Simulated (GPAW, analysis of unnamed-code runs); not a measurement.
# Be2C (Fm-3m), nudged elastic band: V_Be hop (2.2 Å) (q = 0) (GPAW), part 3 of 3

Aim: the barrier of one jump in Be2C (Fm-3m) at charge 0: V_Be hop (2.2 Å). The model is a cell of 48 host atoms with 1 Be taken out; Be is the atom that moves.

GPAW 26.7.0; GPAW plane-wave PAW DFT, PBE; nudged elastic band between two relaxed defect structures.

So far: The structure; Relaxation of the start point, charge 0; Relaxation of the end point, charge 0.

### 4. Nudged elastic band, charge 0

5 movable images are laid between the ends by interpolation. Each image feels the true force across the path and a spring force along it. The highest image is set to climb to the top of the path.

This step: GPAW plane-wave PAW DFT, PBE; nudged elastic band between two relaxed defect structures.

run.py reads:

```python
import numpy as np
from ase.io import read, write
from ase.mep import NEB
from ase.optimize import BFGS
from ase.parallel import parprint
from gpaw import GPAW, PW

start, end = read('start.xyz'), read('end.xyz')
images = [start] + [start.copy() for i in range(5)] + [end]
for i, atoms in enumerate(images):
    atoms.calc = GPAW(mode=PW(520),
                      xc='PBE',
                      kpts={'size': (1, 1, 1), 'gamma': True},
                      occupations={'name': 'fermi-dirac', 'width': 0.001},
                      nbands=71,
                      convergence={'density': 1e-05, 'forces': 0.001},
                      maxiter=150,
                      symmetry='off',
                      txt=f'image{i}.txt')
neb = NEB(images, k=0.1, climb=True, method='improvedtangent')
neb.interpolate(method='idpp', mic=True)
start.get_forces(); end.get_forces()
opt = BFGS(neb, trajectory='neb.traj', logfile='-')
done = opt.run(fmax=0.05, steps=45)
parprint('Converged:', done)
energies = np.array([a.get_potential_energy() for a in images])
parprint('Energies less the start (eV):', (energies - energies[0]).round(4))
parprint(f'Barrier: {energies.max() - energies[0]:.4f} eV forward, {energies.max() - energies[-1]:.4f} eV backward')
```

start.xyz reads:

```xyz
47
Lattice="-4.347858724248592 4.347858724248589 4.347858724248576 4.347858724248585 -4.347858724248603 4.347858724248576 4.347858724248594 4.3478587242486135 -4.347858724248576" Properties=species:S:1:pos:R:3 pbc="T T T"
Be       1.11344344       1.10333965      -1.05846122
Be       1.11325159      -1.09450819       1.13734987
Be       5.44356548       1.04006572      -1.05780175
Be       5.44008947      -1.09169062       1.07171849
[... 3 atom lines left out ...]
Be       1.09325334       5.45315317      -1.07919645
[... 2 atom lines left out ...]
Be       1.09649211      -1.11247716       5.48518432
[... 5 atom lines left out ...]
Be       3.25001232       1.09915024      -0.96776774
Be       3.24894912      -0.88859771       1.07702231
[... 4 atom lines left out ...]
Be       5.23915746       1.10034759       1.07768030
[... 2 atom lines left out ...]
Be       3.25087378       3.14300777       1.07829464
Be       3.24888320       1.09998323       3.06468186
[... 6 atom lines left out ...]
C        4.41018169      -0.06054663      -0.05332637
[... 4 atom lines left out ...]
C        2.15704017      -2.17880221       4.35580339
[... 3 atom lines left out ...]
C        4.41119003       2.23107489       2.23853719
[... 3 atom lines left out ...]
C        2.18003986       2.16891785       4.33246391
```

end.xyz reads:

```xyz
47
Lattice="-4.347858724248592 4.347858724248589 4.347858724248576 4.347858724248585 -4.347858724248603 4.347858724248576 4.347858724248594 4.3478587242486135 -4.347858724248576" Properties=species:S:1:pos:R:3 pbc="T T T"
Be       1.11387636       1.07173955      -1.06896952
Be       1.11345663      -1.09906128       1.10983069
Be       5.46148029       1.07009901      -0.87967019
Be       5.45987782      -0.97396201       1.10669528
[... 3 atom lines left out ...]
Be       1.11216517       5.42066094      -1.19434329
[... 2 atom lines left out ...]
Be       1.11363627      -1.28834459       5.45723659
[... 5 atom lines left out ...]
Be       3.26937380       1.06540434      -1.08295200
Be       3.26600219      -1.06445701       1.04767203
[... 4 atom lines left out ...]
Be       3.47625588       1.07035721       1.10908601
[... 2 atom lines left out ...]
Be       3.26943730       3.26240130       1.11413243
Be       3.26613933       1.13208120       3.24395495
[... 6 atom lines left out ...]
C        4.30021924      -0.06025181      -0.05302391
[... 4 atom lines left out ...]
C        2.24352279      -2.11545110       4.29501825
[... 3 atom lines left out ...]
C        4.30021382       2.23267249       2.23968795
[... 3 atom lines left out ...]
C        2.17177185       2.18825010       4.36304724
```

On the command line:

```console
> OMP_NUM_THREADS=1 mpirun -n 8 gpaw python run.py > stdout
```

Output:

```text
[shortened: banners, details of potentials and solvers, and blank lines are left out]
Step          Energy          fmax
BFGS:    0     -266.494642        1.185330
BFGS:    1     -266.552339        0.625770
BFGS:    2     -266.590889        0.160361
BFGS:    3     -266.594640        0.162482
BFGS:    4     -266.601032        0.060797
BFGS:    5     -266.601891        0.059321
BFGS:    6     -266.602728        0.065654
BFGS:    7     -266.603207        0.039173
Converged: True
Energies less the start (eV): [ 0.      0.1728  0.4704  0.6026  0.4751  0.1786 -0.    ]
Barrier: 0.6026 eV forward, 0.6027 eV backward
```

Images along the path:

```
image  path (Å)  energy (eV)    Be23: x, y, z (Å)
    0     0.000       0.0000  5.239, 1.100, 1.078
    1     0.319       0.1728  4.950, 1.091, 1.087
    2     0.634       0.4704  4.655, 1.085, 1.094
    3     0.948       0.6026  4.356, 1.085, 1.093
    4     1.259       0.4751  4.061, 1.086, 1.093
    5     1.574       0.1786  3.766, 1.079, 1.099
    6     1.892       0.0000  3.476, 1.070, 1.109
```

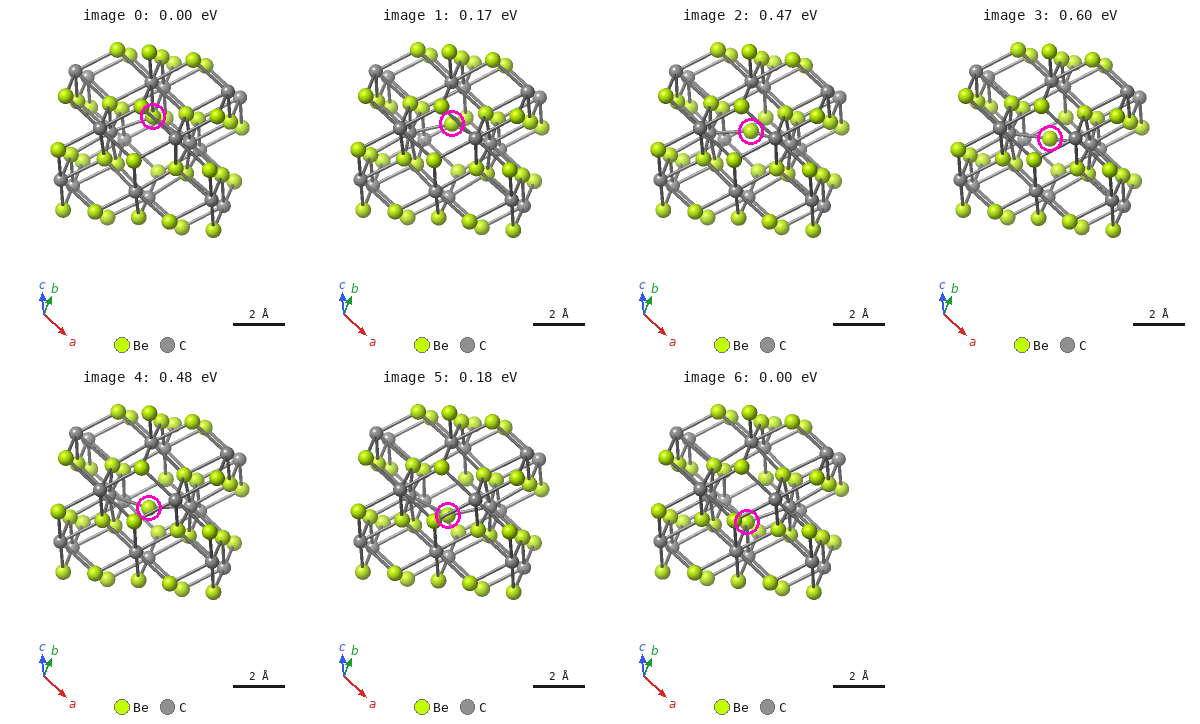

Images along the path; Be23 is ringed.

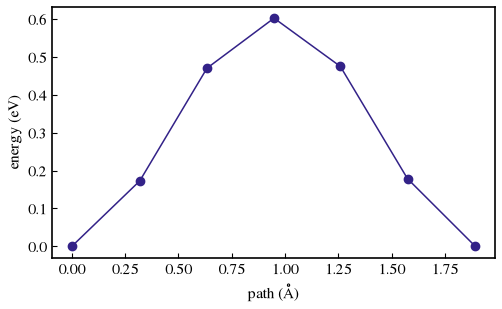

Energy along the path.

This step gave:

| Property | Result |
| --- | --- |
| barrier forward | 0.6026 eV |
| barrier backward | 0.6027 eV |
| end less start | -3.66e-5 eV |
| hop length | 1.763 Å |

The band met its tolerance of 0.05 eV/Å after 8 iterations, with image 3 on top (the start counts as 0). Be23, which moves farthest between the ends, has 4 C at 1.82 to 2.01 Å nearest at the start and 2 C at 1.66 Å at the top.

### 5. What came out

```
barrier forward                         : 0.60 eV
barrier backward                        : 0.60 eV
end less start                          : 0.00 eV
hop length                              : 1.76 Å
band iterations, as the log counts them : 8
```

The top of the band lies 0.60 eV above the start and 0.60 eV above the end, which are alike in energy and neighbours. With an assumed prefactor of 1e13 per second it gives one hop a second along this one path at about 230 K; whether such hops link up through the crystal wasn't checked. At the top Be23 stands 1.66 Å from its nearest C, 0.16 Å closer than at the start. The order of the top as a saddle was not checked for all atoms, so a bent path could be lower. What this leaves open: sampling at the zone centre alone can move energies of charged and open-shell states by tenths of an eV or more in cells of this size; periodic copies of the defect are only 7.5 Å apart.

[Logs are printed without paths, hosts, clocks, repeated set-up lines and the standing remarks that a program may print on its own settings, such as how far it seeks lower states.]

[Hosts, paths, dates, database ids (printed as entryN), source tags and the programs' standing remarks are cut or masked in the printed files.]
